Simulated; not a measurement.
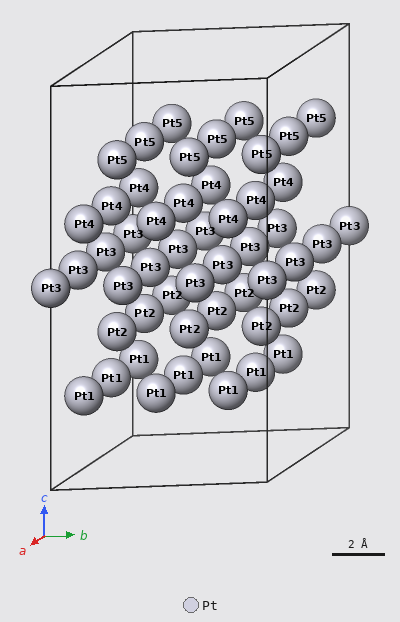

**Figure 1.** The structure (spheres-only view of the 3 × 3 repeat of the cell, with the vacuum cut short, seen slightly off an axis; atoms are numbered from 1 in the order of the input).

## Run report: Pt, single-point calculation

Pt (slab, 5 atoms in the cell), computed with DFT, PBE, plane waves, PAW, no spin polarisation.

The structure derives from a Materials Project entry. Figures and captions count atoms from 1; the log counts them from 0 in places.

### The input
```yaml
crystal:
  lattice:
    - [2.8073770645, 0.0, 0.0]
    - [-1.4036885323, 2.4312598559, 0.0]
    - [0.0, 0.0, 24.1688550982]
  atoms:
    - { symbol: Pt, position: [0.6666666667, 0.3333333333, 0.3103167266] }
    - { symbol: Pt, position: [0.3333333333, 0.6666666667, 0.4051583633] }
    - { symbol: Pt, position: [0.0, 0.0, 0.5] }
    - { symbol: Pt, position: [0.6666666667, 0.3333333333, 0.5948416367] }
    - { symbol: Pt, position: [0.3333333333, 0.6666666667, 0.6896832734] }
basis:
  ecutwfc: 420
kpoints:
  mp_grid: { grid: [4, 4, 1] }
hamiltonian:
  xc: pbe
scf:
  occupations: { method: gaussian, width: 0.1 }
output:
  forces: true
  eigenvalues: true
  stress: true
efield:
  axis: 3
  dipole_correction: true
  ramp_width: 0.04
```

Hardware: 4 threads of Arm Neoverse V2, 24 GiB of memory available, shared host.

Run as:
```bash
dft run input.yaml --threads 4 --pin off --max-ram 8192MiB --backend cpu --events-out ev --progress --plain --runs-dir out
```

### The program's output
```
Engine: dft, aarch64-unknown-linux-gnu
Pseudopotentials: kind: paw
Pseudopotential: Pt, paw, valence charge 18, recommended cutoff 420 eV (normal), Pt.paw
Functional definition: PBE
  parameter kappa = 0.804
  parameter beta = 0.06672455060314922
  exchange = pbe_x(kappa = kappa, mu = beta*pi^2/3)
  correlation = pbe_c(beta = beta)
Crystal: 5 atoms, lattice volume = 164.964 Å³
Basis set: ecut = 420 eV, 3273 PW (Γ), exchange–correlation on 40×40×324 points (8 copies of the dense FFT grid, shifted against one another)
Bands: 54, of which v1, the nominal top of the filled ones, is band 45 counted from 1 (44 counted from 0)
Symmetry: 6 space group operations
k-points: 4 of 16 (time reversal used)
Non-local potential: Pt, projectors of the file, l = 0: 3, l = 1: 2, l = 2: 2, l = 3: 1
PAW form: soft (Blöchl's): semilocal exchange-correlation on the pseudo side does not see the compensation charge
PAW one-centre angular grid: Pt, 590 points (default); XC on 64 Gauss nodes
Initial density: superposition of atomic densities (neutral atoms: chi_scale 0, normalization atom), corrected by the library's trained network
Initial wavefunctions: pseudopotential atomic-orbital guess
Functional: x = pbe(κ = 0.804, μ = 0.2195149727645171), c = pbe(β = 0.06672455060314922)
SCF iter   1: F=—  HF=-62614.427274 eV  |F-HF|=—  |Δ(HF+E_count)|=         —  Δρ=1.71e-2  dr2=1.60e0  ethr=1.77e-3  p=0.000 e·Å  D=4.62e-13 V/Å  ΔV_dip=-0.00 eV  dr2_dipole=2.17e-7  V_vac-E_F(+/−)=5.06/5.07 eV  ⟨swp⟩=7.8  Hψ=886  notcnv=0  defer=1
efield: sawtooth ramp at fractional position 0.9800 (placed from the atoms, in the widest stretch of the axis that holds none; the zero of the levels goes with the place), width 0.0400; the density the first Hamiltonian is built on has a dipole p = 0.000 e·Å; the dipole correction subtracts the counter field D = 4.62e-13 V/Å, which shifts the + side's vacuum level by -0.00 eV against the − side's; the planar-averaged density in the ramp window peaks in size at 9.6e-6 e/Å³
preconditioner: auto → LDOS  [metal: Δε(μ)=0.033 eV  Ē_g=7.325 eV  σ=0.100 eV  W_gap=0.18  n_scr=18 (ndim 8)  ℏωp=20.4 eV  f_vac=0.481  D(μ)=12.35/eV (n_scr^D=154)  β→1.0]
SCF iter   2: F=—  HF=-62614.433873 eV  |F-HF|=—  |Δ(HF+E_count)|=   6.60e-3  Δρ=1.66e-2  dr2=3.27e-1  ethr=1.77e-3  p=0.000 e·Å  D=1.47e-4 V/Å  ΔV_dip=-0.00 eV  dr2_dipole=2.10e-5  V_vac-E_F(+/−)=5.97/5.97 eV  ⟨swp⟩=2.8  Hψ=312  notcnv=0  defer=11
SCF iter   3: F=—  HF=-62614.360095 eV  |F-HF|=—  |Δ(HF+E_count)|=   7.38e-2  Δρ=3.91e-3  dr2=1.91e-1  ethr=3.63e-4  p=0.000 e·Å  D=4.73e-5 V/Å  ΔV_dip=-0.00 eV  dr2_dipole=2.71e-6  V_vac-E_F(+/−)=5.68/5.68 eV  ⟨swp⟩=2.0  Hψ=319  notcnv=0  defer=11
SCF iter   4: F=—  HF=-62614.360926 eV  |F-HF|=—  |Δ(HF+E_count)|=   8.31e-4  Δρ=4.54e-3  dr2=1.84e-1  ethr=2.13e-4  p=0.000 e·Å  D=2.31e-5 V/Å  ΔV_dip=-0.00 eV  dr2_dipole=1.06e-6  V_vac-E_F(+/−)=5.73/5.73 eV  ⟨swp⟩=1.5  Hψ=218  notcnv=0  defer=11
SCF iter   5: F=—  HF=-62614.356055 eV  |F-HF|=—  |Δ(HF+E_count)|=   4.87e-3  Δρ=1.66e-3  dr2=1.82e-2  ethr=2.05e-4  p=0.000 e·Å  D=6.61e-6 V/Å  ΔV_dip=-0.00 eV  dr2_dipole=4.14e-7  V_vac-E_F(+/−)=5.81/5.81 eV  ⟨swp⟩=1.5  Hψ=209  notcnv=0  defer=11
SCF iter   6: F=—  HF=-62614.355085 eV  |F-HF|=—  |Δ(HF+E_count)|=   9.70e-4  Δρ=6.66e-4  dr2=1.90e-3  ethr=2.02e-5  p=-0.000 e·Å  D=-1.26e-5 V/Å  ΔV_dip=0.00 eV  dr2_dipole=8.06e-9  V_vac-E_F(+/−)=5.73/5.72 eV  ⟨swp⟩=2.0  Hψ=262  notcnv=0  defer=11
SCF iter   7: F=—  HF=-62614.355050 eV  |F-HF|=—  |Δ(HF+E_count)|=   3.52e-5  Δρ=2.24e-4  dr2=1.73e-4  ethr=2.11e-6  p=-0.000 e·Å  D=-7.29e-6 V/Å  ΔV_dip=0.00 eV  dr2_dipole=2.03e-8  V_vac-E_F(+/−)=5.72/5.72 eV  ⟨swp⟩=1.5  Hψ=242  notcnv=0  defer=11
SCF iter   8: F=—  HF=-62614.355062 eV  |F-HF|=—  |Δ(HF+E_count)|=   1.24e-5  Δρ=7.93e-5  dr2=2.03e-5  ethr=1.92e-7  p=-0.000 e·Å  D=-1.25e-6 V/Å  ΔV_dip=0.00 eV  dr2_dipole=3.33e-8  V_vac-E_F(+/−)=5.72/5.72 eV  ⟨swp⟩=2.0  Hψ=303  notcnv=0  defer=11
SCF iter   9: F=—  HF=-62614.355055 eV  |F-HF|=—  |Δ(HF+E_count)|=   7.05e-6  Δρ=4.36e-5  dr2=7.22e-6  ethr=2.25e-8  p=0.000 e·Å  D=1.33e-7 V/Å  ΔV_dip=-0.00 eV  dr2_dipole=1.13e-8  V_vac-E_F(+/−)=5.71/5.71 eV  ⟨swp⟩=2.0  Hψ=308  notcnv=0  defer=11
SCF iter  10: F=—  HF=-62614.355055 eV  |F-HF|=—  |Δ(HF+E_count)|=   5.74e-8  Δρ=2.33e-5  dr2=2.67e-6  ethr=8.02e-9  p=-0.000 e·Å  D=-6.14e-7 V/Å  ΔV_dip=0.00 eV  dr2_dipole=4.99e-9  V_vac-E_F(+/−)=5.71/5.71 eV  ⟨swp⟩=2.0  Hψ=276  notcnv=0  defer=11
SCF iter  11: F=—  HF=-62614.355055 eV  |F-HF|=—  |Δ(HF+E_count)|=   1.14e-7  Δρ=1.44e-5  dr2=1.03e-6  ethr=2.96e-9  p=0.000 e·Å  D=5.66e-7 V/Å  ΔV_dip=-0.00 eV  dr2_dipole=3.35e-9  V_vac-E_F(+/−)=5.71/5.71 eV  ⟨swp⟩=1.5  Hψ=235  notcnv=0  defer=11
SCF iter  12: F=—  HF=-62614.355055 eV  |F-HF|=—  |Δ(HF+E_count)|=   5.13e-8  Δρ=5.43e-6  dr2=1.78e-7  ethr=1.15e-9  p=-0.000 e·Å  D=-1.08e-6 V/Å  ΔV_dip=0.00 eV  dr2_dipole=8.00e-12  V_vac-E_F(+/−)=5.71/5.71 eV  ⟨swp⟩=1.5  Hψ=231  notcnv=0  defer=11
SCF iter  13: F=-62614.355055 eV  HF=-62614.355055 eV  |F-HF|=1.48e-9  |Δ(HF+E_count)|=   2.54e-8  Δρ=1.04e-6  dr2=4.50e-9  ethr=1.11e-10  p=0.000 e·Å  D=6.07e-7 V/Å  ΔV_dip=-0.00 eV  dr2_dipole=2.66e-10  V_vac-E_F(+/−)=5.71/5.71 eV  ⟨swp⟩=11.2  Hψ=908  notcnv=0
SCF 1 converged in 13 iterations: F = -62614.355055 eV  dr2 = 4.50e-9
  greatest PAW one-centre occupation: 1.000 electrons in one spin orbital (limit 2), on the Pt atom at site 2 (counted from 0), in its partial waves of l = 0
```

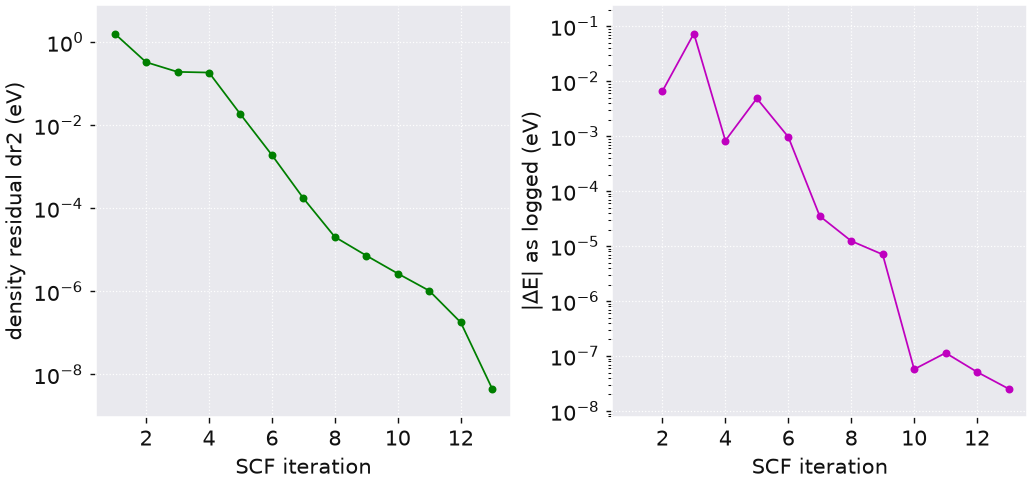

**Figure 2.** Convergence of the self-consistent field: density residual dr2 and size of the energy change against the SCF iteration. The residual falls at every step.

```
SCF converged after 13 iterations
Free energy (F): -62614.355055 eV
Harris-Foulkes:  -62614.355055 eV  (|F-HF|=1.48e-9)
Internal energy: -62614.278981 eV  (E = F + TS)
E sigma→0 (E₀):  -62614.317018 eV
Entropy (-TS):   -0.076074 eV (-15.215 meV/atom)
Fermi energy:    7.615930 eV
Dipole field:    D = -0.000024 V/Å  (p = -0.000021 e·Å, saw-weighted, corrected)
Work function:   Φ+ = 5.7129 eV   Φ− = 5.7123 eV
Levels:          The Fermi level and band energies are counted from a zero that moves with the ramp; work functions are not
--- Per-component energies (eV) ---
  E_band       = -2038.455607
  E_kinetic    = 3182.498962
  E_local      = -130144.503517  (includes V_loc(G=0)·N_el)
  E_nonlocal   = 1001.116463
  E_hartree    = 63437.359167
  E_xc         = -1305.253592
  E_vxc        = -1509.078838  (∫ρ·V_xc dr)
  E_paw        = -47270.395876  (= ΣΔE_a)
  E_vpaw       = -1443.227334  (= ΣTr[D̂ρ^β])
  E_aug_tail   = 0.001023  (compensation charges beyond the density's cutoff)
  E_efield     = 0.000000  (sawtooth field / dipole correction)
  E_vefield    = 0.000000  (∫n·V_field dr)
  E_ewald      = 48484.898388
  E_smearing   = -0.076074  (= −TS)
  E_closure    = -0.000000  (closes the sum)
  Σ components = -62614.355055   (vs F -62614.355055, Δ=0.00e0)
--- Forces (eV/Å), atoms counted from 1 ---
  atom   1  Pt     0.00000000     0.00000000    -0.61591997
  atom   2  Pt     0.00000000    -0.00000000     0.43766757
  atom   3  Pt    -0.00000000     0.00000000    -0.00000371
  atom   4  Pt    -0.00000000     0.00000000    -0.43766936
  atom   5  Pt    -0.00000000    -0.00000000     0.61591921
  max |Σ_I F_I| component: 6.26e-6 eV/Å
--- Stress (GPa, compression-positive) ---
       -6.338389      -0.000000       0.000000
       -0.000000      -6.338389      -0.000000
        0.000000      -0.000000       3.536350
  P = ⅓ Tr σ = -3.0468 GPa (-30.468 kbar)
--- Band table (eV) ---
  k-point 0: bands = ["-90.8658", "-90.8077", "-90.8061", "-90.4490", "-90.4490", "-45.1582", "-44.9861", "-44.9727", "-44.9727", "-44.9175", "-44.9175", "-44.9092", "-44.9092", "-44.8653", "-44.6562", "-44.6562", "-44.6562", "-44.6562", "-44.3542", "-44.3532", "-2.0039", "-1.0677", "-0.0196", "0.6415", "0.6459", "3.8030", "3.8786", "3.9110", "3.9110", "4.0283", "4.0283", "4.1457", "4.1457", "4.2836", "4.4455", "4.4455", "4.4722", "4.4722", "5.2585", "5.9500", "5.9500", "6.1136", "6.1136", "6.5623", "6.5623", "7.1723", "7.1723", "7.4280", "7.5067", "7.5067", "8.1147", "12.9177", "13.2958", "14.0660"]
  k-point 1: bands = ["-90.8558", "-90.7984", "-90.7975", "-90.4397", "-90.4397", "-45.1465", "-45.1359", "-45.0756", "-45.0470", "-45.0172", "-44.9575", "-44.9526", "-44.9441", "-44.8823", "-44.8034", "-44.7981", "-44.6948", "-44.6948", "-44.3399", "-44.3397", "-0.1820", "0.5646", "1.3701", "1.8368", "2.1155", "2.4955", "2.9943", "3.2888", "3.4175", "3.8890", "4.1635", "4.2097", "4.4529", "4.5224", "4.8155", "4.8727", "5.0760", "5.2942", "5.5485", "5.6144", "5.8288", "6.0194", "6.0955", "6.2930", "6.6186", "7.0610", "7.1746", "7.5937", "8.5293", "10.3231", "12.2396", "14.1212", "14.8986", "15.2453"]
  k-point 2: bands = ["-90.8458", "-90.7891", "-90.7889", "-90.4304", "-90.4304", "-45.3032", "-45.2527", "-45.2353", "-45.0608", "-45.0193", "-45.0084", "-44.9973", "-44.9794", "-44.9682", "-44.8911", "-44.8672", "-44.7332", "-44.7332", "-44.3268", "-44.3267", "0.8022", "0.9942", "1.3486", "1.4575", "1.6315", "1.8381", "2.2137", "3.1810", "3.6860", "3.8179", "4.1601", "4.7771", "4.9075", "5.0963", "5.8802", "6.1407", "6.7503", "6.8749", "7.4169", "7.5097", "7.5912", "7.6162", "7.7473", "7.9033", "7.9420", "8.1583", "9.5750", "9.9179", "10.3333", "10.4376", "13.1854", "13.3325", "13.6079", "14.5396"]
  k-point 3: bands = ["-90.8458", "-90.7891", "-90.7889", "-90.4304", "-90.4304", "-45.2399", "-45.2043", "-45.1755", "-45.1227", "-45.0581", "-45.0556", "-44.9997", "-44.9621", "-44.9317", "-44.8685", "-44.8658", "-44.7870", "-44.7859", "-44.3264", "-44.3264", "1.7784", "1.7962", "2.1913", "2.2143", "2.6339", "2.7191", "2.9376", "3.1873", "3.3344", "3.3940", "3.8414", "3.8540", "4.4792", "4.5372", "4.6139", "4.7121", "5.2635", "5.5876", "5.8875", "6.2092", "6.3353", "6.9624", "7.5082", "7.6021", "7.8246", "9.3307", "9.6552", "10.3751", "11.6838", "13.2973", "14.5716", "14.6048", "15.3099", "15.6962"]
```

### Summary

```csv
quantity,value
outcome,converged
electrons treated,90
free energy,−62614.3551 eV
Fermi energy,7.616 eV
gap on the k-point mesh,none (metallic)
largest force (length of the vector),0.616 eV/Å
wall time,1.5 s (CPU time 4.4 s)
peak memory,0.41 GiB
```

### Remarks

Settings chosen away from the usual ones: kpoints.mp_grid.grid set to [4, 4, 1] (from [12, 12, 1]). These settings are looser than, or depart from, a standard set-up, so the numbers are not reference values for this system. Spin–orbit coupling is left out, which matters for Pt.
